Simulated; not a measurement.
# ε₂ of ZnS: PBEsol, PBE and r²SCAN compared

ZnS (space group F4̄3m, No. 216); a = 5.404 Å. The same cell was run with PBEsol, PBE and r²SCAN on 12 × 12 × 12 k-points with the bands interpolated in between, for independent particles. The plot shows ε₂.

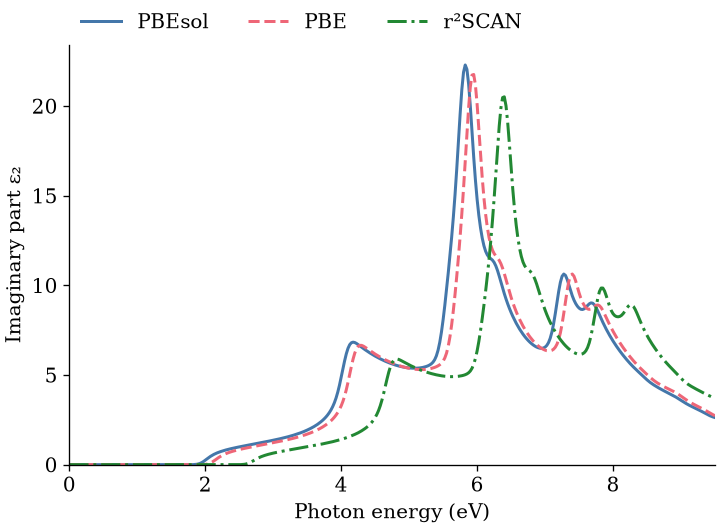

```
functional  smallest vertical gap (eV)    ε∞  one peak of ε₂ (eV)
    PBEsol                        1.97  6.53                  5.8
       PBE                        2.11  6.30                  5.9
    r²SCAN                        2.66  5.63                  6.4
```

r²SCAN opens the widest vertical gap, 2.66 eV, 0.69 eV more than PBEsol, and has the lowest ε∞. Moved up by 0.55 eV, the curve of PBEsol stays within 10 % of the tallest peak from that of r²SCAN. The attraction between electron and hole is left out; it would move strength to lower energies. Local fields are left out. All of these functionals as a rule give too small a gap.

Unless a measurement is named, the values are calculated.

Measured cost of the runs behind these results (SCF, optical response and bands, ZnS, 2 atoms, k-mesh 7×7×7, dense mesh 12×12×12), all on 4 threads of Arm Neoverse V1, shared host:

| level | cutoff | wall time |
| --- | --- | --- |
| PBEsol | 420 eV | 8 s |
| r2SCAN | 500 eV | 14 s |
| PBE | 420 eV | 7.5 s |
